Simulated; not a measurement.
# CaTcO₃: crystal structure

CaTcO₃ (space group Pnma, No. 62); a = 5.549 Å, b = 7.634 Å and c = 5.326 Å. The picture shows the structure after relaxing cell and atoms with r²SCAN with rVV10 dispersion.

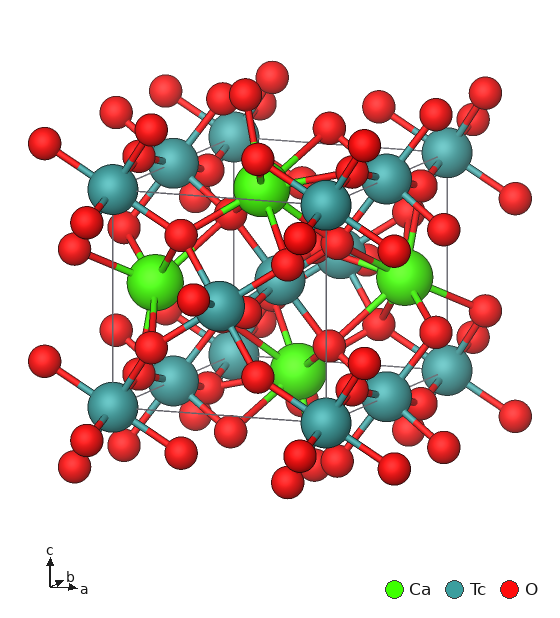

The frame is the conventional cell. Atoms beyond the cell are drawn where they complete the neighbours of those inside.

Each Ca has eight O neighbours, 2.30–2.67 Å away. Each Tc has six O neighbours, 1.97–1.99 Å away, at the corners of an octahedron. The TcO₆ octahedra share corners with one another. Taken together, the bonds run through the whole crystal in three dimensions.

The conventional cell holds 4 formula units in 225.6 Å³, which makes a density of 5.48 g/cm³.

Cost of the run (cell relaxation, r2SCAN+rVV10, CaTcO3, 20 atoms, k-mesh 6×4×6, cutoff 500 eV): 6.9 min of wall time on 4 threads of Arm Neoverse V2, shared host.
